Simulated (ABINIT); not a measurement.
Positron calculation, with input and output: Sn (part 1 of 2)

Sn (I4₁/amd, 2 atoms in the cell), computed with Kohn-Sham DFT of a periodic cell, LDA, JTH PAW LDA v2.0 sp, no spin polarisation (ABINIT 10.8.3).

The structure derives from a Materials Project entry.

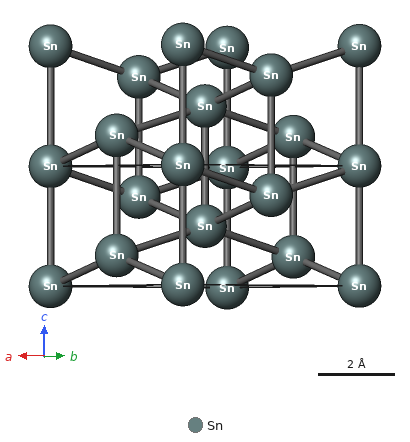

**Figure 1.** The structure (ball-and-stick view of the cell 2 times as large as that of the calculation, set on its symmetry axes, repeated 1 × 1 × 2, seen at an oblique angle).

The input:
```
# Datasets
ndtset 2

# Pseudopotentials
pp_dirpath "./"
pseudos "Sn.LDA_PW-JTH_sp.xml"

# Structure
acell 3*1.0 Angstrom
rprim
    -2.9401404553     2.9401404553     1.5993019889
     2.9401404553    -2.9401404553     1.5993019889
     2.9401404553     2.9401404553    -1.5993019889
ntypat 1
znucl 50
natom 2
typat 1 1
xred
            0.0            0.0            0.0
            3/4            1/4            1/2

# Plane-wave basis
ecut 10.0
pawecutdg 20.0

# Exchange and correlation
ixc 7

# SCF cycle
nstep 80

# Output
iomode 3
prteig 0
prtebands 0
prtwf 0

# Dataset 1: electrons
kptopt1 1
ngkpt1 6 6 6
nshiftk1 1
shiftk1 0.0 0.0 0.0
nband1 8
occopt1 3
tsmear1 0.2 eV
tolvrs1 1.0e-10
prtden1 1

# Dataset 2: positron in the electrons' density
positron2 1
ixcpositron2 31
getden2 1
kptopt2 0
nkpt2 1
kpt2 0.0 0.0 0.0
nband2 1
occopt2 2
occ2 1.0
posocc2 1.0
toldfe2 1.0e-9
optforces2 0
optstress2 0
prtden2 0
```

Machine: 1 thread of Arm Neoverse V2, 24 GiB of memory available, shared host.

Launch command:
```bash
abinit run.abi > log 2>&1
```

Log:
```
.Version 10.8.3 of ABINIT
 DATASET    1 : space group I4_1/a m d (#141); Bravais tI (body-center tetrag.)
================================================================================
 Values of the parameters that define the memory need for DATASET  1.
     intxc =       0    ionmov =       0      iscf =      17    lmnmax =      13
     lnmax =       5     mgfft =      24  mpssoang =       3    mqgrid =    3001
     natom =       2  nloc_mem =       2    nspden =       1   nspinor =       1
    nsppol =       1      nsym =      16    n1xccc =       1    ntypat =       1
    occopt =       3   xclevel =       1
       mpw =         572          nfft =       13824          nkpt =          30
 PAW method is used; the additional fine FFT grid is defined by:
   mgfftf=        36    nfftf =     46656
================================================================================
================================================================================

 DATASET    2 : space group I4_1/a m d (#141); Bravais tI (body-center tetrag.)
================================================================================
 Values of the parameters that define the memory need for DATASET  2.
     intxc =       0    ionmov =       0      iscf =      17    lmnmax =      13
     lnmax =       5     mgfft =      24  mpssoang =       3    mqgrid =    3001
     natom =       2  nloc_mem =       2    nspden =       1   nspinor =       1
    nsppol =       1      nsym =      16    n1xccc =       1    ntypat =       1
    occopt =       2   xclevel =       1
       mpw =         271          nfft =       13824          nkpt =           1
 PAW method is used; the additional fine FFT grid is defined by:
   mgfftf=        36    nfftf =     46656
================================================================================
================================================================================

--------------------------------------------------------------------------------
------------- Echo of variables that govern the present computation ------------
--------------------------------------------------------------------------------
 -outvars: echo values of preprocessed input variables --------
            acell      1.8897261259E+00  1.8897261259E+00  1.8897261259E+00 Bohr
              amu      1.18710000E+02
             ecut      1.00000000E+01 Hartree
           getden1          0
           getden2          1
              ixc           7
      ixcpositron1          1
      ixcpositron2         31
           jdtset        1    2
           kptopt1          1
           kptopt2          0
         kptrlatt        6    0    0      0    6    0      0    0    6
          kptrlen1     3.62669130E+01
          kptrlen2     3.00000000E+01
            natom           2
            nband1          8
            nband2          1
           ndtset           2
            ngfft          24      24      24
          ngfftdg          36      36      36
             nkpt1         30
             nkpt2          1
            nstep          80
             nsym          16
           ntypat           1
           occopt1          3
           occopt2          2
        optforces1          2
        optforces2          0
        optstress1          1
        optstress2          0
        pawecutdg      2.00000000E+01 Hartree
         positron1          0
         positron2          1
           prtden1          1
           prtden2          0
        prtebands           0
           prteig           0
            prtwf           0
            rprim     -2.9401404553E+00  2.9401404553E+00  1.5993019889E+00
                       2.9401404553E+00 -2.9401404553E+00  1.5993019889E+00
                       2.9401404553E+00  2.9401404553E+00 -1.5993019889E+00
           shiftk1     0.00000000E+00  0.00000000E+00  0.00000000E+00
           shiftk2     5.00000000E-01  5.00000000E-01  5.00000000E-01
          spgroup         141
           toldfe1     0.00000000E+00 Hartree
           toldfe2     1.00000000E-09 Hartree
           tolvrs1     1.00000000E-10
           tolvrs2     0.00000000E+00
           tsmear1     7.34986444E-03 Hartree
           tsmear2     1.00000000E-02 Hartree
            typat      1  1
           useylm           1
           xangst      0.0000000000E+00  0.0000000000E+00  0.0000000000E+00
                       7.1791307846E-17  2.9401404553E+00  7.9965099445E-01
            xcart      0.0000000000E+00  0.0000000000E+00  0.0000000000E+00
                       1.3566591005E-16  5.5560602322E+00  1.5111213758E+00
             xred      0.0000000000E+00  0.0000000000E+00  0.0000000000E+00
                       7.5000000000E-01  2.5000000000E-01  5.0000000000E-01
            znucl       50.00000

================================================================================

 chkinp: Checking input parameters for consistency, jdtset=   1.

 chkinp: Checking input parameters for consistency, jdtset=   2.

================================================================================
== DATASET  1 ==================================================================

--- !DatasetInfo
iteration_state: {dtset: 1, }
dimensions: {natom: 2, nkpt: 30, mband: 8, nsppol: 1, nspinor: 1, nspden: 1, mpw: 572, }
cutoff_energies: {ecut:  10.0, pawecutdg:  20.0, }
electrons: {nelect:   8.00000000E+00, charge:   0.00000000E+00, occopt:   3.00000000E+00, tsmear:   7.34986444E-03, }
meta: {optdriver: 0, ionmov: 0, optcell: 0, iscf: 17, paral_kgb: 0, }
...

 Exchange-correlation functional for the present dataset will be:
  LDA: Perdew-Wang 92 LSD fit to Ceperley-Alder data - ixc=7
  J.P.Perdew and Y.Wang, PRB 45, 13244 (1992)

 Real(R)+Recip(G) space primitive vectors, cartesian coordinates (Bohr,Bohr^-1):
 R(1)= -5.5560602  5.5560602  3.0222428  G(1)=  0.0000000  0.0899918  0.1654401
 R(2)=  5.5560602 -5.5560602  3.0222428  G(2)=  0.0899918  0.0000000  0.1654401
 R(3)=  5.5560602  5.5560602 -3.0222428  G(3)=  0.0899918  0.0899918  0.0000000
 Unit cell volume ucvol=  3.7318418E+02 bohr^3
 Angles (23,13,12)=  9.74046863E+01  9.74046863E+01  1.37923144E+02 degrees

 Coarse grid specifications (used for wave-functions):

 getcut: wavevector=  0.0000  0.0000  0.0000  ngfft=  24  24  24
         ecut(hartree)=     10.000   => boxcut(ratio)=   2.00477

 Fine grid specifications (used for densities):

 getcut: wavevector=  0.0000  0.0000  0.0000  ngfft=  36  36  36
         ecut(hartree)=     20.000   => boxcut(ratio)=   2.12601

--- Pseudopotential description ------------------------------------------------
- pspini: atom type   1  psp file is ./Sn.LDA_PW-JTH_sp.xml
 Pseudopotential format is: paw10
 basis_size (lnmax)=  5 (lmn_size= 13), orbitals=   0   0   1   1   2
 Spheres core radius: rc_sph= 2.70161971
 Shapefunction is SIN type: shapef(r)=[sin(pi*r/rshp)/(pi*r/rshp)]**2
 Radius for shape functions =  2.11181860
 Compensation charge density is not taken into account in XC energy/potential

   4.27795916E+02                                ecore*ucvol(ha*bohr**3)
--------------------------------------------------------------------------------

================================================================================

--- !BeginCycle
iteration_state: {dtset: 1, }
solver: {iscf: 17, nstep: 80, nline: 4, wfoptalg: 10, }
tolerances: {tolvrs: 1.00E-10, }
...

     iter   Etot(hartree)      deltaE(h)  residm     nres2
 ETOT  1  -7.3291670854764    -7.329E+00 6.044E-02 1.765E-01
 ETOT  2  -7.3572481654891    -2.808E-02 5.695E-03 1.971E-02
 ETOT  3  -7.3570822272517     1.659E-04 3.805E-04 1.008E-03
 ETOT  4  -7.3570788441485     3.383E-06 2.218E-04 1.964E-05
 ETOT  5  -7.3570784366870     4.075E-07 6.294E-05 5.009E-07
 ETOT  6  -7.3570783809076     5.578E-08 2.610E-05 2.050E-08
 ETOT  7  -7.3570783807803     1.273E-10 8.637E-06 8.115E-10
 ETOT  8  -7.3570783807696     1.071E-11 3.752E-06 2.746E-11

 At SCF step    8       nres2   =  2.75E-11 < tolvrs=  1.00E-10 =>converged.

 Cartesian components of stress tensor (hartree/bohr^3)
  sigma(1 1)=  6.85376394E-05  sigma(3 2)=  0.00000000E+00
  sigma(2 2)=  6.85376394E-05  sigma(3 1)=  0.00000000E+00
  sigma(3 3)=  1.19273256E-04  sigma(2 1)=  0.00000000E+00

--- !ResultsGS
iteration_state: {dtset: 1, }
comment   : Summary of ground state results
lattice_vectors:
- [ -5.5560602,   5.5560602,   3.0222428, ]
- [  5.5560602,  -5.5560602,   3.0222428, ]
- [  5.5560602,   5.5560602,  -3.0222428, ]
lattice_lengths: [   8.41864,    8.41864,    8.41864, ]
lattice_angles: [ 97.405,  97.405, 137.923, ] # degrees, (23, 13, 12)
lattice_volume:   3.7318418E+02
convergence: {deltae:  1.071E-11, res2:  2.746E-11, residm:  3.752E-06, diffor: null, }
etotal    :  -7.35707838E+00
entropy   :   0.00000000E+00
fermie    :   7.34297680E-02
cartesian_stress_tensor: # hartree/bohr^3
- [  6.85376394E-05,   0.00000000E+00,   0.00000000E+00, ]
- [  0.00000000E+00,   6.85376394E-05,   0.00000000E+00, ]
- [  0.00000000E+00,   0.00000000E+00,   1.19273256E-04, ]
pressure_GPa:  -2.5140E+00
xred      :
- [  0.0000E+00,   0.0000E+00,   0.0000E+00, Sn]
- [  7.5000E-01,   2.5000E-01,   5.0000E-01, Sn]
cartesian_forces: # hartree/bohr
- [ -1.45389635E-28,  -1.99910748E-28,  -1.00231058E-28, ]
- [  1.45389635E-28,   1.99910748E-28,   1.00231058E-28, ]
force_length_stats: {min:   2.66737170E-28, max:   2.66737170E-28, mean:   2.66737170E-28, }
...

 Integrated electronic density in atomic spheres:
 ------------------------------------------------
 Atom  Sphere_radius  Integrated_density
    1        2.70162          2.44312345
    2        2.70162          2.44312345

================================================================================

 ----iterations are completed or convergence reached----

 Mean square residual over all n,k,spin=   31.424E-09; max=  37.521E-07
 reduced coordinates (array xred) for    2 atoms
       0.000000000000      0.000000000000      0.000000000000
       0.750000000000      0.250000000000      0.500000000000
 rms dE/dt=  1.0638E-27; max dE/dt=  1.2117E-27; dE/dt below (all hartree)
    1       0.000000000000      0.000000000000      0.000000000000
    2      -0.000000000000      0.000000000000     -0.000000000000

 cartesian coordinates (angstrom) at end:
    1      0.00000000000000     0.00000000000000     0.00000000000000
    2      0.00000000000000     2.94014045530000     0.79965099445000
```

Timing: the ABINIT run behind this (2 atoms in its input) needed 4 s on one thread of Arm Neoverse V2. The machine was shared with other jobs, which can slow a run.
